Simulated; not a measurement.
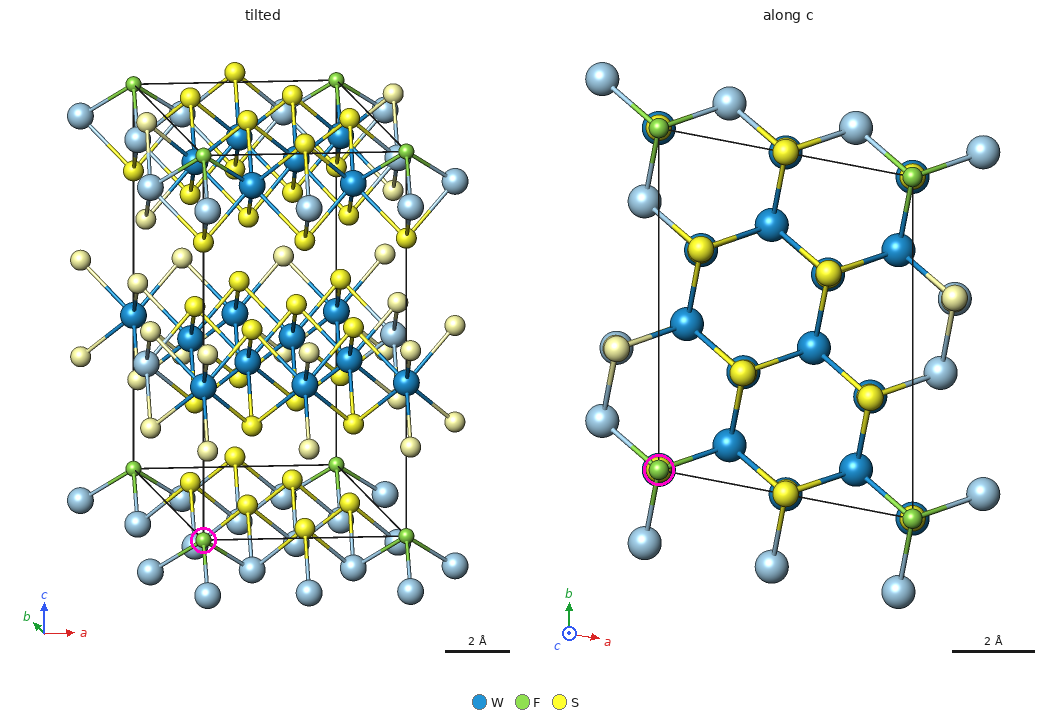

The structure above is drawn in ball-and-stick style and viewed slightly off an axis and along the c axis. The frame is the cell (the run's own, in a reduced setting); atoms at its boundary are shown with their periodic copies. Atoms just outside the outline that bond to atoms inside are added, in fainter colours.

The box has a = 6.360 Å, b = 8.413 Å, c = 12.500 Å, α = 90.00°, β = 90.00°, γ = 100.89°.

The composition is W₁₂S₂₃F.

Q: Describe the environment of the S atoms.

A: Each S has three W in a trigonal pyramidal arrangement at about 2.4 Å.

Q: Name the atom inside the ring and give its neighbours.

A: It is the only fluorine atom in the cell, bonded to three W in a trigonal pyramidal arrangement at about 2.2 Å.

Q: What extended units do the bonds make?

A: The bonds build WS2 and W6S11F layers parallel to (001).

The initial geometry was a structure as deposited in the Crystallography Open Database, repeated into a supercell with a point defect put in. Earlier steps of the study, as a rule a relaxation of our own, may have changed the cell and positions, so they can lie some per cent off the listed ones. It was run through an electronic-structure code as a DFT input.

Timing: the run behind this (36 atoms in its input) took 3.9 min of wall time on 4 threads of Arm Neoverse V1, with a peak memory of 4.8 GiB. The command was `dft run input.yaml --threads 4 --pin off --max-ram 8192MiB --backend cpu --events-out ev --progress --plain --runs-dir out`. The host was shared, so the time is rough. The program was a development build.
